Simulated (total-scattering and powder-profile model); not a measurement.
# How small crystallites broaden the lines of TiAu₄

TiAu₄ (space group I4/m, No. 87), a = 6.550 Å and c = 3.964 Å (computed by DFT). The lines were simulated for Cu Kα₁ and Kα₂ radiation with everything equal but the crystallites: large ones, ones of 50 nm and 8 nm, and ones with a microstrain of 0.4 %. The left panel shows the shape that the simulation gives one line, without its neighbours; the right one shows the widths of all lines. All widths are those of the Kα₁ line alone; the Kα₂ line beside it widens the peak that is measured.

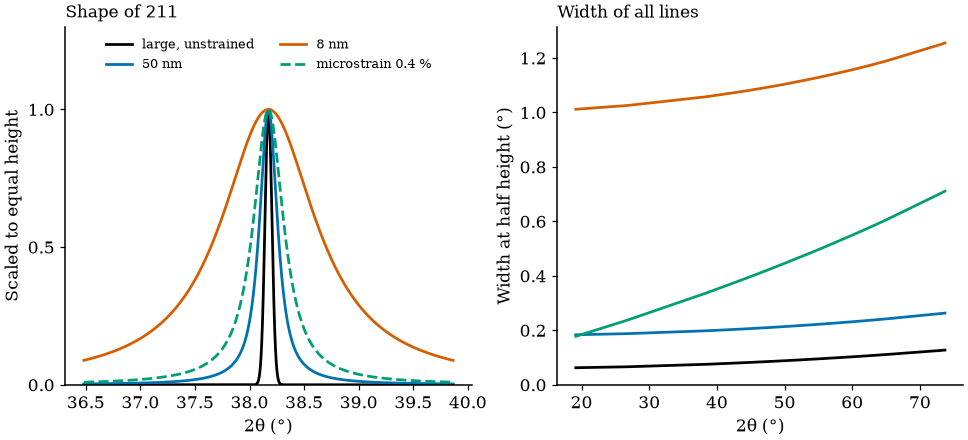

(211) at 38.2° is 0.075° wide for large, unstrained crystallites, which is the instrument's share, and 1.057° for crystallites of 8 nm. Scherrer's formula D = 0.9λ/(β cos θ), with the difference of 0.982° as β, gives 8.6 nm, close to the 8 nm put in. Microstrain, a spread of the lattice constants, broadens lines by 4ε tan θ and so acts most at high angles (0.178° to 0.711° wide over this range at 0.4 %), while the size broadens them by 1/cos θ, nearly evenly at low angles. That difference tells the two apart. Whether TiAu₄ takes this structure at room conditions isn't tested here.
